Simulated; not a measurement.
# The crystal structure of BN

BN, trigonal, space group R3m (No. 160), with a = 2.489 Å and c = 9.681 Å. The picture shows the structure after relaxing cell and atoms with LDA.

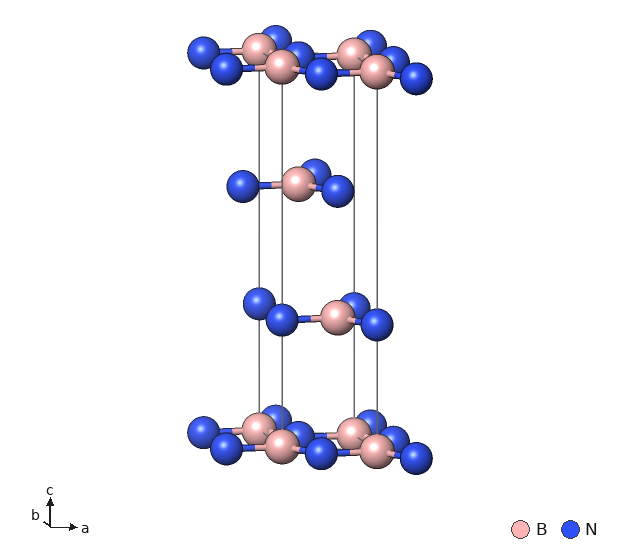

Thin lines mark the conventional cell. Atoms beyond the cell are drawn where they complete the neighbours of those inside.

**By how many N atoms is B surrounded, and in which shape?** Three N, in a flat triangle, 1.44 Å away.

**And seen from N: to which atoms is it bound?** To three B.

**Which formula do these two numbers give?** Each B has 3 bonds to N and each N has 3 to B, so there is 3/3 = 1 N for each B: BN.

Run time: 13 s on 2 threads of Arm Neoverse V2, shared host (cell relaxation, LDA, BN, 2 atoms, k-mesh 12×12×12, cutoff 420 eV).
